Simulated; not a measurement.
## Energy of TaN along an even scaling of the cell

System: TaN (2 atoms in the cell).
Method: DFT PBE + D3(BJ) with three-body term, scalar-relativistic, plane waves, PAW, spin-polarised.

The 6 runs differ only in the geometry, by an even scaling of the cell at fixed fractional positions. The structure derives from an entry of the Crystallography Open Database.

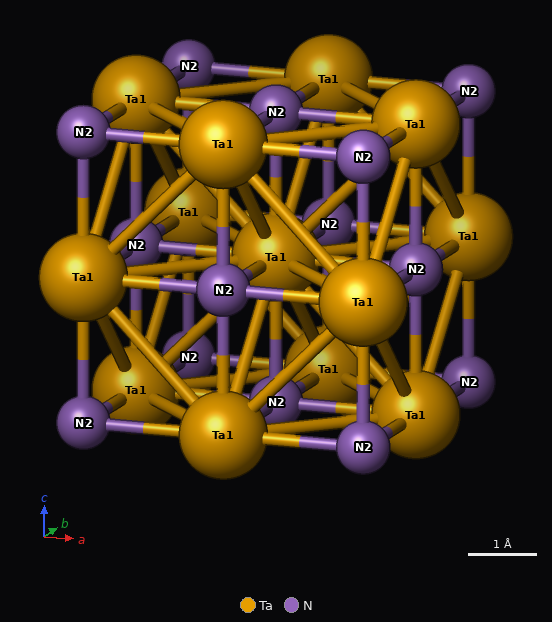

Figure 1. The structure of run 4 (ball-and-stick view of the cell 4 times as large as that of the calculation, set on its symmetry axes, seen at an oblique angle; atoms are numbered from 1 in the order of the input). An atom can appear more than once, as a periodic image.

**Input of run 4**
```yaml
crystal:
  lattice:
    - [0.0, 2.2100411457, 2.2100411457]
    - [2.2100411457, 0.0, 2.2100411457]
    - [2.2100411457, 2.2100411457, 0.0]
  atoms:
    - { symbol: Ta, position: [0.5, 0.5, 0.5], spin: 0.05 }
    - { symbol: "N", position: [0.0, 0.0, 0.0] }
basis:
  ecutwfc: 420
  ecutrho_ratio: 4
kpoints:
  mp_grid: { grid: [10, 10, 10] }
hamiltonian:
  xc: pbe
  dispersion: d3bjatm
scf:
  occupations: { method: gaussian, width: 0.05 }
output:
  forces: true
  stress: true
  eigenvalues: true
  populations: true
magnetization:
  spin_polarized: true
```

Command:
```bash
dft run input.yaml --threads 4 --pin off --max-ram 8192MiB --backend cpu --events-out ev --progress --plain --runs-dir out
```

Run 2 differs from it as follows:
```diff
-    - [0.0, 2.2100411457, 2.2100411457]
-    - [2.2100411457, 0.0, 2.2100411457]
-    - [2.2100411457, 2.2100411457, 0.0]
+    - [0.0, 2.1807656305, 2.1807656305]
+    - [2.1807656305, 0.0, 2.1807656305]
+    - [2.1807656305, 2.1807656305, 0.0]
```

**Results, with one run withheld**

```tsv
run	volume per atom (Å³)	free energy per atom, from the lowest run given (meV)	pressure (GPa)
1	10.159	19.66	15.45
2	10.371	?	?
3	10.583	0.00	0.00
4	10.794	4.36	−6.55
5	10.914	10.55	−9.94
6	11.006	16.98	−12.42
```

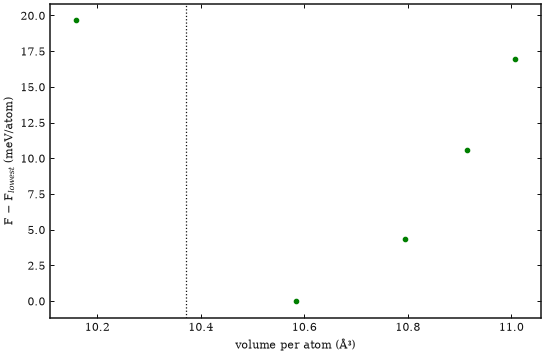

Figure 2. Free energy per atom of the runs given; the dotted line marks run 2.

Fit the runs given and predict run 2.

A cubic polynomial in V^(−2/3) (the Birch–Murnaghan form), fitted to the 5 runs given, misses them by under 0.01 meV per atom. With x = V^(−2/3) − 0.20615 Å⁻², it reads F = 1.0093 − 1550.5 x + 5.9461e+05 x² + 2.8488e+05 x³ (meV per atom). At run 2 it gives 4.75 meV per atom, and the run itself gives 4.72. The slope of the fit gives a pressure −dF/dV of 7.30 GPa there, and the run prints 7.31 GPa. The fit has its minimum at 10.583 Å³ per atom, where V d²F/dV² gives 345 GPa: the bulk modulus at this level, since symmetry fixes the shape and the positions.

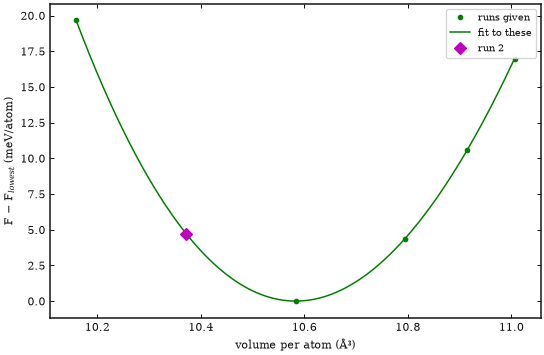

Figure 3. The fit and the withheld run.

**Output, shortened to warnings, some set-up lines, iterations and results (run 2)**
```
WARN: the starting moments were not kept: the SCF closed with an absolute magnetisation of 5.1e-7 μB, where they sum to 0.05 μB in size (1 site). That is at most 0.1 of that sum. Measured as dr2_m measures the in/out step, that magnetisation stands 4.9e-14 eV from none, at or under the dr2_threshold of 1.0e-7 eV: it is no larger than a step whose dr2_m would equal this threshold. The system may …
Basis set: ecut = 420 eV, 411 PW (Γ), exchange–correlation on 48×48×48 points (8 copies of the dense FFT grid, shifted against one another)
Symmetry: 48 space group operations
k-points: 47 of 1000
Initial density: superposition of atomic densities (chi_scale 0.1, normalization cell, long waves kept (reshape's long-wave potential 0.00 eV rms))
[...]
SCF iter   1: F=—  HF=-10318.967336 eV  |F-HF|=—  |Δ(HF+E_count)|=         —  Δρ=3.15e-2 (↑3.15e-2 ↓3.08e-2)  dr2=8.80e-1  dr2_m=3.29e-4  M=0.006 μB ∫|m|=0.007 μB  β_m=0.30  …
SCF iter   2: F=—  HF=-10318.665772 eV  |F-HF|=—  |Δ(HF+E_count)|=   3.02e-1  Δρ=1.51e-2 (↑1.51e-2 ↓1.49e-2)  dr2=6.21e-2  dr2_m=1.73e-4  M=0.005 μB ∫|m|=0.005 μB  β_m=0.33  …
SCF iter   3: F=—  HF=-10318.707962 eV  |F-HF|=—  |Δ(HF+E_count)|=   4.22e-2  Δρ=9.59e-3 (↑9.59e-3 ↓9.58e-3)  dr2=2.41e-2  dr2_m=7.53e-5  M=0.003 μB ∫|m|=0.004 μB  β_m=0.61  …
SCF iter   4: F=—  HF=-10318.759767 eV  |F-HF|=—  |Δ(HF+E_count)|=   5.18e-2  Δρ=7.30e-4 (↑6.48e-4 ↓7.30e-4)  dr2=2.81e-4  dr2_m=1.63e-6  M=0.001 μB ∫|m|=0.001 μB  β_m=0.70  …
SCF iter   5: F=—  HF=-10318.760543 eV  |F-HF|=—  |Δ(HF+E_count)|=   7.76e-4  Δρ=1.39e-4 (↑1.17e-4 ↓1.39e-4)  dr2=9.86e-6  dr2_m=1.34e-7  M=0.000 μB ∫|m|=0.000 μB  β_m=0.79  …
SCF iter   6: F=—  HF=-10318.760562 eV  |F-HF|=—  |Δ(HF+E_count)|=   1.93e-5  Δρ=8.79e-6 (↑8.02e-6 ↓8.79e-6)  dr2=1.00e-8  dr2_m=5.42e-9  M=0.000 μB ∫|m|=0.000 μB  β_m=0.83  …
SCF iter   7: F=—  HF=-10318.760562 eV  |F-HF|=—  |Δ(HF+E_count)|=   2.31e-8  Δρ=3.11e-6 (↑1.85e-6 ↓3.11e-6)  dr2=2.11e-9  dr2_m=7.70e-10  M=0.000 μB ∫|m|=0.000 μB  β_m=0.91  …
SCF iter   8: F=—  HF=-10318.760562 eV  |F-HF|=—  |Δ(HF+E_count)|=   2.99e-9  Δρ=5.37e-7 (↑5.37e-7 ↓2.39e-7)  dr2=9.56e-11  dr2_m=1.46e-11  M=0.000 μB ∫|m|=0.000 μB  β_m=0.96 …
SCF iter   9: F=-10318.760562 eV  HF=-10318.760562 eV  |F-HF|=5.46e-12  |Δ(HF+E_count)|=  4.73e-11  Δρ=4.97e-8 (↑3.49e-8 ↓4.97e-8)  dr2=5.74e-13  dr2_m=2.24e-13  M=0.000 μB …
SCF 1 converged in 9 iterations: F = -10318.760562 eV  dr2 = 5.74e-13
WARN: the starting moments were not kept: the SCF closed with an absolute magnetisation of 5.1e-7 μB, where they sum to 0.05 μB in size (1 site). That is at most 0.1 of that sum. Measured as dr2_m measures the in/out step, that magnetisation stands 4.9e-14 eV from none, at or under the …
SCF converged after 9 iterations
Magnetization: 0.0000 μB (9.0000 up, 9.0000 down)
Absolute magnetization: 0.0000 μB (∫|ρ↑−ρ↓|, with the PAW one-centre terms)
Spin contamination: 0.0000 ħ² per cell (⟨S²⟩ above its minimum at these occupations)
Per-site moments (μB) at R_I (Å): [(1.345086606389267e-7, 0.89956582258125), (-1.1534685405177172e-7, 0.89956582258125)]
Free energy (F): -10318.760562 eV
Harris-Foulkes:  -10318.760562 eV  (|F-HF|=5.46e-12)
Internal energy: -10318.759374 eV  (E = F + TS)
E sigma→0 (E₀):  -10318.759968 eV
Entropy (-TS):   -0.001189 eV (-0.594 meV/atom)
Fermi energy:    22.336547 eV
--- Per-component energies (eV) ---
  E_band       = -34.670545
  E_kinetic    = 503.287261
  E_local      = -566.225709  (includes V_loc(G=0)·N_el)
  E_nonlocal   = 60.385476
  E_hartree    = 192.289373
  E_xc         = -280.819979
  E_vxc        = -283.572945  (∫ρ·V_xc dr)
  E_paw        = -8524.672391  (= ΣΔE_a)
  E_vpaw       = -133.123605  (= ΣTr[D̂ρ^β])
[...]
```

Warnings of the run: some starting moments were not kept. Spin–orbit coupling is left out, which matters for Ta.

Cost: 6 timed runs behind this (inputs of 2 atoms) took 0.82 to 0.87 s of wall time each (median 0.82 s), on 4 threads of Arm Neoverse V2. The hosts were shared with other jobs. The program was a development build.
